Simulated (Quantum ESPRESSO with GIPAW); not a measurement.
# CH₄N₂O: ¹³C shift tensor and powder pattern

CH₄N₂O (space group P4̄2₁m, No. 113). The magnetic shielding tensors come from a GIPAW calculation (PBEsol, Quantum ESPRESSO), after the atoms had been relaxed in the given cell. A straight line, fitted to 6 measured shifts of other solids with a scatter of 0.8 ppm, turns shielding into shift; the zero is tetramethylsilane. The plot shows what the C site would give in a powder that doesn't spin, from the shielding tensor alone; couplings to other nuclei are left out, and 1.8 ppm of broadening is added.

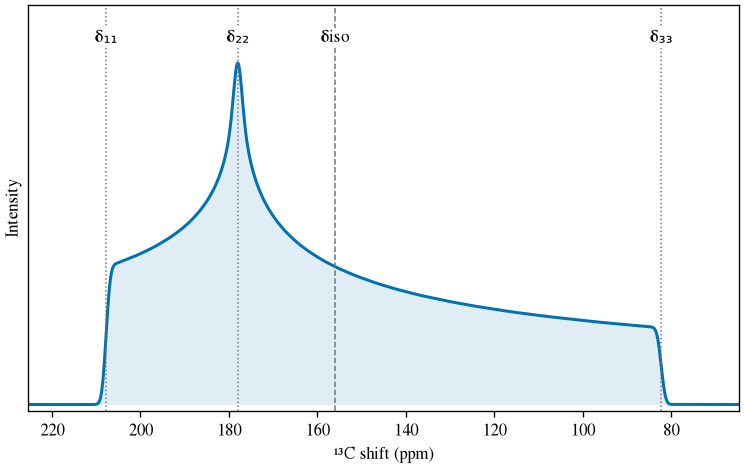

Each C atom has one O and two N at 1.27 to 1.35 Å. The pattern begins at δ₁₁ = 207.8 ppm, peaks at δ₂₂ = 178.0 ppm and ends at δ₃₃ = 82.2 ppm: the shifts with the field along each of the tensor's own axes. The span is 125.6 ppm and the skew 0.53; the mean of the three, 156.0 ppm, is where the line stands under fast magic-angle spinning. The most shielded direction (δ₃₃) stands at right angles to the plane of the three O and N neighbours.

Measured cost of this study's runs, whether or not they are used above (PBEsol, H4CN2O, 16 atoms, k-mesh 3×3×3, cutoff 55 Ry), all on 4 MPI ranks of Arm Neoverse V1, shared host:

| program | run | wall time |
| --- | --- | --- |
| Quantum ESPRESSO's pw.x | SCF | 27 s |
| Quantum ESPRESSO's gipaw.x | NMR shieldings | 2.9 min |

Each time is that of one step. Some steps read the files of earlier runs, which need not all be listed here.

[This study's Quantum ESPRESSO runs used a patched development version (8.0dev).]
